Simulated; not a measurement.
ZnSe: geometry relaxation (part 1 of 2)

The run: geometry relaxation of ZnSe (slab, 8 atoms in the cell). Method and program: DFT PBE, scalar-relativistic, plane waves, PAW, no spin polarisation.

The structure derives from an entry of the Crystallography Open Database. The input holds or restrains some coordinates. Forces given for the steps count only the free coordinates. It belongs to a series of runs on one base structure; here: clean surface, atoms relaxed.

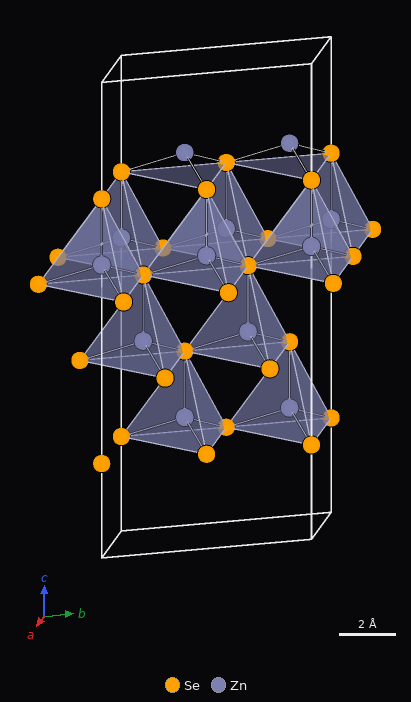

Fig. 1: The input geometry (polyhedral view of the 1 × 2 repeat of the cell, with the vacuum cut short, seen slightly off an axis; polyhedra are completed across the faces of the cell). An atom can appear more than once, as a periodic image.

Input
```yaml
crystal:
  lattice:
    - [4.00759839, 0.0, 0.0]
    - [-2.0037992, 3.47068202, 0.0]
    - [0.0, 0.0, 30.6346185026]
  atoms:
    - { symbol: Se, position: [0.0, 0.0, 0.3264280898] }
    - { symbol: Zn, position: [0.33333333, 0.66666667, 0.3531314592] }
    - { symbol: Se, position: [0.33333333, 0.66666667, 0.4332415673] }
    - { symbol: Zn, position: [0.66666667, 0.33333333, 0.459944946] }
    - { symbol: Se, position: [0.66666667, 0.33333333, 0.540055054] }
    - { symbol: Zn, position: [0.0, 0.0, 0.5667584327] }
    - { symbol: Se, position: [0.0, 0.0, 0.6468685408] }
    - { symbol: Zn, position: [0.33333333, 0.66666667, 0.6735719102] }
basis:
  ecutwfc: 420.0
  fft_grid_basis: typed
kpoints:
  mp_grid: { grid: [9, 9, 1] }
hamiltonian:
  xc: pbe
  pseudopotentials: { kind: paw }
scf:
  occupations: { method: gaussian, width: 0.05 }
output:
  forces: true
  eigenvalues: true
efield:
  axis: 3
  dipole_correction: true
  ramp_width: 0.04
relax:
  adjacent_minimum: "off"
  f_tol: 0.04
  max_steps: 40
  constraints: [{ sites: [0, 1, 2, 3] }]
```

Machine: 2 threads of Intel Xeon (Sapphire Rapids), 32 GiB of memory available, shared host.

Launch command:
```bash
dft run input.yaml --threads 2 --pin off --max-ram 4423MiB --backend cpu --events-out ev --progress --plain --runs-dir out
```

What the program printed
```
Engine: dft, x86_64-unknown-linux-gnu
Pseudopotentials: kind: paw
Pseudopotential: Se, paw, valence charge 16, recommended cutoff 420 eV (normal), Se.paw
Pseudopotential: Zn, paw, valence charge 12, recommended cutoff 420 eV (normal), Zn.paw
Functional definition: PBE
  parameter kappa = 0.804
  parameter beta = 0.06672455060314922
  exchange = pbe_x(kappa = kappa, mu = beta*pi^2/3)
  correlation = pbe_c(beta = beta)
Crystal: 8 atoms, lattice volume = 426.100 Å³
Basis set: ecut = 420 eV, 8383 PW (Γ), exchange–correlation on 54×54×432 points (8 copies of the dense FFT grid, shifted against one another)
Bands: 68, of which v1, the nominal top of the filled ones, is band 56 counted from 1 (55 counted from 0)
Symmetry: 6 space group operations
Space group: P3m1 (ITA 156), of the structure as read, at distance tolerance 7.5e-5 Å
k-points: 12 of 81 (time reversal used)
Non-local potential: Se, projectors of the file, l = 0: 2, l = 1: 2, l = 2: 3, l = 3: 1
Non-local potential: Zn, projectors of the file, l = 0: 2, l = 1: 2, l = 2: 3, l = 3: 1
PAW form: soft (Blöchl's): semilocal exchange-correlation on the pseudo side does not see the compensation charge
PAW one-centre angular grid: Se, 590 points (default); XC on 64 Gauss nodes
PAW one-centre angular grid: Zn, 590 points (default); XC on 64 Gauss nodes
Initial density: superposition of atomic densities (neutral atoms: chi_scale 0, normalization atom), corrected by the library's trained network
Initial wavefunctions: pseudopotential atomic-orbital guess
Functional: x = pbe(κ = 0.804, μ = 0.2195149727645171), c = pbe(β = 0.06672455060314922)
SCF iter   1: F=—  HF=-35156.398749 eV  |F-HF|=—  |Δ(HF+E_count)|=         —  Δρ=4.24e-3  dr2=3.31e0  ethr=1.77e-3  p=0.217 e·Å  D=9.22e-2 V/Å  ΔV_dip=-2.83 eV  dr2_dipole=2.15e0  V_vac-E_F(+/−)=3.17/5.99 eV  ⟨swp⟩=8.9  Hψ=3770  notcnv=0  defer=33
efield: sawtooth ramp at fractional position 0.9800 (placed from the atoms, in the widest stretch of the axis that holds none; the zero of the levels goes with the place), width 0.0400; the density the first Hamiltonian is built on has a dipole p = 0.217 e·Å; the dipole correction subtracts the counter field D = 9.22e-2 V/Å, which shifts the + side's vacuum level by -2.83 eV against the − side's; the planar-averaged density in the ramp window peaks in size at 1.7e-5 e/Å³
preconditioner: auto → LDOS  [insulator: Δε(μ)=0.104 eV  Ē_g=10.511 eV  σ=0.050 eV  W_gap=0.54  n_scr=86 (ndim 8)  ℏωp=15.3 eV  f_vac=0.556  D(μ)=0.73/eV (n_scr^D=4)  ε∞_Penn≈3.1  β→1.0]
SCF iter   2: F=—  HF=-35156.416161 eV  |F-HF|=—  |Δ(HF+E_count)|=   1.74e-2  Δρ=1.19e-2  dr2=2.54e1  ethr=1.77e-3  p=0.327 e·Å  D=1.39e-1 V/Å  ΔV_dip=-4.26 eV  dr2_dipole=1.64e1  V_vac-E_F(+/−)=2.68/6.93 eV  ⟨swp⟩=1.8  Hψ=981  notcnv=0  defer=72  recentre
SCF iter   3: F=—  HF=-35156.345887 eV  |F-HF|=—  |Δ(HF+E_count)|=   7.03e-2  Δρ=3.39e-3  dr2=2.11e0  ethr=1.77e-3  p=0.237 e·Å  D=1.01e-1 V/Å  ΔV_dip=-3.08 eV  dr2_dipole=1.38e0  V_vac-E_F(+/−)=3.08/6.16 eV  ⟨swp⟩=1.7  Hψ=953  notcnv=0  defer=48
SCF iter   4: F=—  HF=-35156.298800 eV  |F-HF|=—  |Δ(HF+E_count)|=   4.71e-2  Δρ=1.74e-3  dr2=3.26e-1  ethr=1.77e-3  p=0.267 e·Å  D=1.13e-1 V/Å  ΔV_dip=-3.48 eV  dr2_dipole=2.12e-1  V_vac-E_F(+/−)=2.94/6.41 eV  ⟨swp⟩=1.5  Hψ=779  notcnv=0  defer=47
SCF iter   5: F=—  HF=-35156.298460 eV  |F-HF|=—  |Δ(HF+E_count)|=   3.39e-4  Δρ=1.51e-3  dr2=3.34e-1  ethr=2.91e-4  p=0.269 e·Å  D=1.14e-1 V/Å  ΔV_dip=-3.49 eV  dr2_dipole=2.16e-1  V_vac-E_F(+/−)=2.94/6.44 eV  ⟨swp⟩=1.5  Hψ=947  notcnv=0  defer=68
SCF iter   6: F=—  HF=-35156.294778 eV  |F-HF|=—  |Δ(HF+E_count)|=   3.68e-3  Δρ=1.24e-3  dr2=2.54e-1  ethr=2.91e-4  p=0.272 e·Å  D=1.16e-1 V/Å  ΔV_dip=-3.54 eV  dr2_dipole=1.63e-1  V_vac-E_F(+/−)=2.95/6.50 eV  ⟨swp⟩=1.4  Hψ=762  notcnv=0  defer=68
SCF iter   7: F=—  HF=-35156.288517 eV  |F-HF|=—  |Δ(HF+E_count)|=   6.26e-3  Δρ=7.66e-4  dr2=8.44e-2  ethr=2.27e-4  p=0.281 e·Å  D=1.19e-1 V/Å  ΔV_dip=-3.65 eV  dr2_dipole=5.33e-2  V_vac-E_F(+/−)=2.94/6.59 eV  ⟨swp⟩=1.2  Hψ=747  notcnv=0  defer=68
SCF iter   8: F=—  HF=-35156.286464 eV  |F-HF|=—  |Δ(HF+E_count)|=   2.05e-3  Δρ=4.43e-4  dr2=2.90e-2  ethr=7.53e-5  p=0.283 e·Å  D=1.20e-1 V/Å  ΔV_dip=-3.68 eV  dr2_dipole=1.87e-2  V_vac-E_F(+/−)=2.92/6.61 eV  ⟨swp⟩=1.4  Hψ=758  notcnv=0  defer=68
SCF iter   9: F=—  HF=-35156.286874 eV  |F-HF|=—  |Δ(HF+E_count)|=   4.11e-4  Δρ=5.89e-4  dr2=6.05e-2  ethr=2.59e-5  p=0.290 e·Å  D=1.23e-1 V/Å  ΔV_dip=-3.77 eV  dr2_dipole=3.87e-2  V_vac-E_F(+/−)=2.90/6.67 eV  ⟨swp⟩=1.3  Hψ=941  notcnv=0  defer=69
SCF iter  10: F=—  HF=-35156.286133 eV  |F-HF|=—  |Δ(HF+E_count)|=   7.41e-4  Δρ=2.69e-4  dr2=1.03e-2  ethr=2.59e-5  p=0.284 e·Å  D=1.20e-1 V/Å  ΔV_dip=-3.69 eV  dr2_dipole=6.77e-3  V_vac-E_F(+/−)=2.92/6.61 eV  ⟨swp⟩=1.0  Hψ=758  notcnv=0  defer=69
SCF iter  11: F=—  HF=-35156.285931 eV  |F-HF|=—  |Δ(HF+E_count)|=   2.03e-4  Δρ=9.18e-5  dr2=1.37e-3  ethr=9.21e-6  p=0.285 e·Å  D=1.21e-1 V/Å  ΔV_dip=-3.71 eV  dr2_dipole=9.11e-4  V_vac-E_F(+/−)=2.92/6.63 eV  ⟨swp⟩=1.0  Hψ=741  notcnv=0  defer=69
SCF iter  12: F=-35156.285886 eV  HF=-35156.285902 eV  |F-HF|=1.58e-5  |Δ(HF+E_count)|=   2.87e-5  Δρ=1.59e-5  dr2=1.19e-5  ethr=3.57e-8  p=0.286 e·Å  D=1.21e-1 V/Å  ΔV_dip=-3.72 eV  dr2_dipole=4.38e-6  V_vac-E_F(+/−)=2.92/6.64 eV  ⟨swp⟩=14.8  Hψ=4078  notcnv=0
SCF 1 converged in 12 iterations: F = -35156.285886 eV  dr2 = 1.19e-5
  greatest PAW one-centre occupation: 1.000 electrons in one spin orbital (limit 2), on the Se atom at site 2 (counted from 0), in its partial waves of l = 2
relax step   1: F+E_penalty+E_count = -35156.28588620 eV  Δ(F+E_penalty+E_count) = +0.000e0 eV  max|allowed force component| = 9.706e-1 eV/Å  Δτ_max = 0.0000 Å  (12 SCF iters, dr2 threshold 4.00e-5 eV, accepted)
Initial density: handed on by an earlier stage of this run
Initial wavefunctions: those handed on with the density
iter 1 solved again at ethr=1.98e-4 eV; its pass at ethr=3.10e-3 eV (dr2=2.22e-1 eV) is discarded
SCF iter   1: F=—  HF=-35156.383120 eV  |F-HF|=—  |Δ(HF+E_count)|=         —  Δρ=2.53e-3  dr2=1.41e-1  ethr=1.98e-4  p=0.286 e·Å  D=1.21e-1 V/Å  ΔV_dip=-3.72 eV  dr2_dipole=7.29e-2  V_vac-E_F(+/−)=2.81/6.53 eV  ⟨swp⟩=1.2  Hψ=2577  notcnv=0  defer=80
efield: sawtooth ramp at fractional position 0.9800 (handed on by an earlier solve), width 0.0400; the density the first Hamiltonian is built on has a dipole p = 0.286 e·Å; the dipole correction subtracts the counter field D = 1.21e-1 V/Å, which shifts the + side's vacuum level by -3.72 eV against the − side's; the planar-averaged density in the ramp window peaks in size at 9.2e-6 e/Å³
preconditioner: auto → LDOS  [insulator: Δε(μ)=0.142 eV  Ē_g=10.376 eV  σ=0.050 eV  W_gap=0.92  n_scr=86 (ndim 8)  ℏωp=15.3 eV  f_vac=0.553  D(μ)=1.53/eV (n_scr^D=6)  ε∞_Penn≈3.2  β→1.0]
SCF iter   2: F=—  HF=-35156.425220 eV  |F-HF|=—  |Δ(HF+E_count)|=   4.21e-2  Δρ=5.67e-3  dr2=5.54e0  ethr=1.25e-4  p=0.324 e·Å  D=1.37e-1 V/Å  ΔV_dip=-4.21 eV  dr2_dipole=3.52e0  V_vac-E_F(+/−)=2.65/6.86 eV  ⟨swp⟩=2.4  Hψ=1004  notcnv=0  defer=80  recentre
SCF iter   3: F=—  HF=-35156.379668 eV  |F-HF|=—  |Δ(HF+E_count)|=   4.56e-2  Δρ=1.82e-3  dr2=1.08e-1  ethr=1.25e-4  p=0.289 e·Å  D=1.23e-1 V/Å  ΔV_dip=-3.76 eV  dr2_dipole=6.09e-2  V_vac-E_F(+/−)=2.80/6.56 eV  ⟨swp⟩=2.0  Hψ=1051  notcnv=0  defer=80
SCF iter   4: F=—  HF=-35156.376349 eV  |F-HF|=—  |Δ(HF+E_count)|=   3.32e-3  Δρ=8.02e-4  dr2=3.89e-2  ethr=9.61e-5  p=0.296 e·Å  D=1.26e-1 V/Å  ΔV_dip=-3.85 eV  dr2_dipole=2.40e-2  V_vac-E_F(+/−)=2.76/6.61 eV  ⟨swp⟩=2.0  Hψ=778  notcnv=0  defer=80
SCF iter   5: F=—  HF=-35156.375178 eV  |F-HF|=—  |Δ(HF+E_count)|=   1.17e-3  Δρ=3.24e-4  dr2=1.61e-2  ethr=3.48e-5  p=0.299 e·Å  D=1.27e-1 V/Å  ΔV_dip=-3.89 eV  dr2_dipole=1.04e-2  V_vac-E_F(+/−)=2.75/6.64 eV  ⟨swp⟩=1.2  Hψ=766  notcnv=0  defer=80
SCF iter   6: F=—  HF=-35156.374800 eV  |F-HF|=—  |Δ(HF+E_count)|=   3.78e-4  Δρ=1.50e-4  dr2=3.25e-3  ethr=1.44e-5  p=0.301 e·Å  D=1.28e-1 V/Å  ΔV_dip=-3.92 eV  dr2_dipole=2.12e-3  V_vac-E_F(+/−)=2.74/6.66 eV  ⟨swp⟩=1.2  Hψ=750  notcnv=0  defer=80
SCF iter   7: F=—  HF=-35156.374724 eV  |F-HF|=—  |Δ(HF+E_count)|=   7.57e-5  Δρ=6.85e-5  dr2=4.59e-4  ethr=2.90e-6  p=0.302 e·Å  D=1.28e-1 V/Å  ΔV_dip=-3.93 eV  dr2_dipole=3.07e-4  V_vac-E_F(+/−)=2.73/6.66 eV  ⟨swp⟩=1.0  Hψ=763  notcnv=0  defer=80
SCF iter   8: F=—  HF=-35156.374711 eV  |F-HF|=—  |Δ(HF+E_count)|=   1.34e-5  Δρ=3.14e-5  dr2=1.17e-4  ethr=4.09e-7  p=0.302 e·Å  D=1.28e-1 V/Å  ΔV_dip=-3.93 eV  dr2_dipole=8.05e-5  V_vac-E_F(+/−)=2.73/6.66 eV  ⟨swp⟩=1.8  Hψ=796  notcnv=0  defer=80
SCF iter   9: F=-35156.374690 eV  HF=-35156.374708 eV  |F-HF|=1.76e-5  |Δ(HF+E_count)|=   3.06e-6  Δρ=1.06e-5  dr2=1.06e-5  ethr=5.26e-8  p=0.303 e·Å  D=1.29e-1 V/Å  ΔV_dip=-3.94 eV  dr2_dipole=7.55e-6  V_vac-E_F(+/−)=2.73/6.67 eV  ⟨swp⟩=12.0  Hψ=3490  notcnv=0
SCF 2 converged in 9 iterations: F = -35156.374690 eV  dr2 = 1.06e-5
relax step   2: F+E_penalty+E_count = -35156.37469026 eV  Δ(F+E_penalty+E_count) = -8.880e-2 eV  max|allowed force component| = 5.641e-1 eV/Å  Δτ_max = 0.1348 Å  (9 SCF iters, dr2 threshold 5.89e-5 eV, accepted)
SCF iter   1: F=—  HF=-35156.449786 eV  |F-HF|=—  |Δ(HF+E_count)|=         —  Δρ=2.53e-3  dr2=2.55e-1  ethr=1.11e-3  p=0.303 e·Å  D=1.29e-1 V/Å  ΔV_dip=-3.94 eV  dr2_dipole=1.30e-1  V_vac-E_F(+/−)=2.50/6.44 eV  ⟨swp⟩=3.9  Hψ=1859  notcnv=0  defer=79
efield: sawtooth ramp at fractional position 0.9800 (handed on by an earlier solve), width 0.0400; the density the first Hamiltonian is built on has a dipole p = 0.303 e·Å; the dipole correction subtracts the counter field D = 1.29e-1 V/Å, which shifts the + side's vacuum level by -3.94 eV against the − side's; the planar-averaged density in the ramp window peaks in size at 1.1e-5 e/Å³
preconditioner: auto → LDOS  [insulator: Δε(μ)=0.238 eV  Ē_g=10.371 eV  σ=0.050 eV  W_gap=0.85  n_scr=86 (ndim 8)  ℏωp=15.3 eV  f_vac=0.554  D(μ)=1.14/eV (n_scr^D=6)  ε∞_Penn≈3.2  β→1.0]
SCF iter   2: F=—  HF=-35156.525998 eV  |F-HF|=—  |Δ(HF+E_count)|=   7.62e-2  Δρ=6.19e-3  dr2=6.76e0  ethr=2.28e-4  p=0.354 e·Å  D=1.50e-1 V/Å  ΔV_dip=-4.60 eV  dr2_dipole=3.99e0  V_vac-E_F(+/−)=2.34/6.95 eV  ⟨swp⟩=3.1  Hψ=1266  notcnv=0  defer=77  recentre
SCF iter   3: F=—  HF=-35156.443290 eV  |F-HF|=—  |Δ(HF+E_count)|=   8.27e-2  Δρ=1.57e-3  dr2=9.83e-2  ethr=2.28e-4  p=0.308 e·Å  D=1.31e-1 V/Å  ΔV_dip=-4.01 eV  dr2_dipole=5.03e-2  V_vac-E_F(+/−)=2.47/6.47 eV  ⟨swp⟩=2.9  Hψ=1154  notcnv=0  defer=80
SCF iter   4: F=—  HF=-35156.439676 eV  |F-HF|=—  |Δ(HF+E_count)|=   3.61e-3  Δρ=7.94e-4  dr2=3.25e-2  ethr=8.77e-5  p=0.318 e·Å  D=1.35e-1 V/Å  ΔV_dip=-4.13 eV  dr2_dipole=1.78e-2  V_vac-E_F(+/−)=2.42/6.55 eV  ⟨swp⟩=2.0  Hψ=963  notcnv=0  defer=77
SCF iter   5: F=—  HF=-35156.438085 eV  |F-HF|=—  |Δ(HF+E_count)|=   1.59e-3  Δρ=3.40e-4  dr2=1.82e-2  ethr=2.90e-5  p=0.318 e·Å  D=1.35e-1 V/Å  ΔV_dip=-4.14 eV  dr2_dipole=1.20e-2  V_vac-E_F(+/−)=2.42/6.56 eV  ⟨swp⟩=1.2  Hψ=741  notcnv=0  defer=77
SCF iter   6: F=—  HF=-35156.437782 eV  |F-HF|=—  |Δ(HF+E_count)|=   3.03e-4  Δρ=2.57e-4  dr2=1.20e-2  ethr=1.62e-5  p=0.321 e·Å  D=1.36e-1 V/Å  ΔV_dip=-4.17 eV  dr2_dipole=7.83e-3  V_vac-E_F(+/−)=2.41/6.58 eV  ⟨swp⟩=1.0  Hψ=752  notcnv=0  defer=77
SCF iter   7: F=—  HF=-35156.437426 eV  |F-HF|=—  |Δ(HF+E_count)|=   3.56e-4  Δρ=1.89e-4  dr2=6.33e-3  ethr=1.07e-5  p=0.323 e·Å  D=1.37e-1 V/Å  ΔV_dip=-4.20 eV  dr2_dipole=4.29e-3  V_vac-E_F(+/−)=2.40/6.60 eV  ⟨swp⟩=1.0  Hψ=739  notcnv=0  defer=77
SCF iter   8: F=—  HF=-35156.437130 eV  |F-HF|=—  |Δ(HF+E_count)|=   2.96e-4  Δρ=1.07e-4  dr2=1.11e-3  ethr=5.66e-6  p=0.326 e·Å  D=1.39e-1 V/Å  ΔV_dip=-4.24 eV  dr2_dipole=6.67e-4  V_vac-E_F(+/−)=2.38/6.63 eV  ⟨swp⟩=1.1  Hψ=782  notcnv=0  defer=77
SCF iter   9: F=—  HF=-35156.437084 eV  |F-HF|=—  |Δ(HF+E_count)|=   4.62e-5  Δρ=7.66e-5  dr2=4.99e-4  ethr=9.93e-7  p=0.327 e·Å  D=1.39e-1 V/Å  ΔV_dip=-4.25 eV  dr2_dipole=3.39e-4  V_vac-E_F(+/−)=2.38/6.63 eV  ⟨swp⟩=2.0  Hψ=863  notcnv=0  defer=77
SCF iter  10: F=-35156.437030 eV  HF=-35156.437053 eV  |F-HF|=2.28e-5  |Δ(HF+E_count)|=   3.08e-5  Δρ=2.39e-5  dr2=1.71e-5  ethr=1.78e-8  p=0.328 e·Å  D=1.39e-1 V/Å  ΔV_dip=-4.27 eV  dr2_dipole=8.29e-6  V_vac-E_F(+/−)=2.37/6.64 eV  ⟨swp⟩=13.6  Hψ=4324  notcnv=0
SCF 3 converged in 10 iterations: F = -35156.437030 eV  dr2 = 1.71e-5
relax step   3: F+E_penalty+E_count = -35156.43703028 eV  Δ(F+E_penalty+E_count) = -6.234e-2 eV  max|allowed force component| = 1.672e-1 eV/Å  Δτ_max = 0.1202 Å  (10 SCF iters, dr2 threshold 1.99e-5 eV, accepted)
SCF iter   1: F=—  HF=-35156.443370 eV  |F-HF|=—  |Δ(HF+E_count)|=         —  Δρ=1.34e-3  dr2=1.64e-2  ethr=1.11e-3  p=0.328 e·Å  D=1.39e-1 V/Å  ΔV_dip=-4.27 eV  dr2_dipole=4.88e-3  V_vac-E_F(+/−)=2.33/6.59 eV  ⟨swp⟩=3.2  Hψ=1786  notcnv=0  defer=82
efield: sawtooth ramp at fractional position 0.9800 (handed on by an earlier solve), width 0.0400; the density the first Hamiltonian is built on has a dipole p = 0.328 e·Å; the dipole correction subtracts the counter field D = 1.39e-1 V/Å, which shifts the + side's vacuum level by -4.27 eV against the − side's; the planar-averaged density in the ramp window peaks in size at 1.1e-5 e/Å³
preconditioner: auto → LDOS  [insulator: Δε(μ)=0.222 eV  Ē_g=10.330 eV  σ=0.050 eV  W_gap=0.88  n_scr=86 (ndim 8)  ℏωp=15.3 eV  f_vac=0.552  D(μ)=1.30/eV (n_scr^D=6)  ε∞_Penn≈3.2  β→1.0]
SCF iter   2: F=—  HF=-35156.447950 eV  |F-HF|=—  |Δ(HF+E_count)|=   4.58e-3  Δρ=1.30e-3  dr2=2.29e-1  ethr=1.47e-5  p=0.344 e·Å  D=1.46e-1 V/Å  ΔV_dip=-4.48 eV  dr2_dipole=1.39e-1  V_vac-E_F(+/−)=2.28/6.75 eV  ⟨swp⟩=2.2  Hψ=1435  notcnv=0  defer=80
SCF iter   3: F=—  HF=-35156.442601 eV  |F-HF|=—  |Δ(HF+E_count)|=   5.35e-3  Δρ=2.22e-4  dr2=4.25e-4  ethr=1.47e-5  p=0.332 e·Å  D=1.41e-1 V/Å  ΔV_dip=-4.32 eV  dr2_dipole=2.65e-5  V_vac-E_F(+/−)=2.30/6.62 eV  ⟨swp⟩=2.0  Hψ=1066  notcnv=0  defer=80
SCF iter   4: F=—  HF=-35156.442781 eV  |F-HF|=—  |Δ(HF+E_count)|=   1.81e-4  Δρ=1.65e-4  dr2=5.27e-4  ethr=3.79e-7  p=0.333 e·Å  D=1.41e-1 V/Å  ΔV_dip=-4.33 eV  dr2_dipole=9.35e-5  V_vac-E_F(+/−)=2.30/6.63 eV  ⟨swp⟩=2.2  Hψ=1335  notcnv=0  defer=80
SCF iter   5: F=—  HF=-35156.442717 eV  |F-HF|=—  |Δ(HF+E_count)|=   6.46e-5  Δρ=1.02e-4  dr2=1.39e-4  ethr=3.79e-7  p=0.333 e·Å  D=1.41e-1 V/Å  ΔV_dip=-4.33 eV  dr2_dipole=6.32e-6  V_vac-E_F(+/−)=2.30/6.63 eV  ⟨swp⟩=2.0  Hψ=1178  notcnv=0  defer=80
SCF iter   6: F=—  HF=-35156.442684 eV  |F-HF|=—  |Δ(HF+E_count)|=   3.31e-5  Δρ=2.44e-5  dr2=1.99e-5  ethr=1.24e-7  p=0.333 e·Å  D=1.41e-1 V/Å  ΔV_dip=-4.33 eV  dr2_dipole=8.46e-6  V_vac-E_F(+/−)=2.30/6.62 eV  ⟨swp⟩=2.0  Hψ=1069  notcnv=0  defer=80
SCF iter   7: F=—  HF=-35156.442683 eV  |F-HF|=—  |Δ(HF+E_count)|=   4.44e-7  Δρ=1.70e-5  dr2=1.17e-5  ethr=1.78e-8  p=0.333 e·Å  D=1.41e-1 V/Å  ΔV_dip=-4.33 eV  dr2_dipole=7.03e-6  V_vac-E_F(+/−)=2.29/6.62 eV  ⟨swp⟩=2.0  Hψ=1140  notcnv=0  defer=80
SCF iter   8: F=—  HF=-35156.442682 eV  |F-HF|=—  |Δ(HF+E_count)|=   7.58e-7  Δρ=7.50e-6  dr2=3.89e-6  ethr=1.04e-8  p=0.333 e·Å  D=1.41e-1 V/Å  ΔV_dip=-4.33 eV  dr2_dipole=2.28e-6  V_vac-E_F(+/−)=2.29/6.62 eV  ⟨swp⟩=2.0  Hψ=992  notcnv=0  defer=80
SCF iter   9: F=-35156.442682 eV  HF=-35156.442682 eV  |F-HF|=6.46e-7  |Δ(HF+E_count)|=   1.29e-7  Δρ=2.83e-6  dr2=4.51e-7  ethr=2.19e-9  p=0.333 e·Å  D=1.41e-1 V/Å  ΔV_dip=-4.33 eV  dr2_dipole=2.65e-7  V_vac-E_F(+/−)=2.29/6.62 eV  ⟨swp⟩=12.7  Hψ=3468  notcnv=0
SCF 4 converged in 9 iterations: F = -35156.442682 eV  dr2 = 4.51e-7
```

The PBE relaxation behind this (8 atoms in its input) took 69 s of wall time on 2 threads of Intel Xeon Platinum 8488C (Sapphire Rapids). The machine was shared with other jobs. The program was a development build.
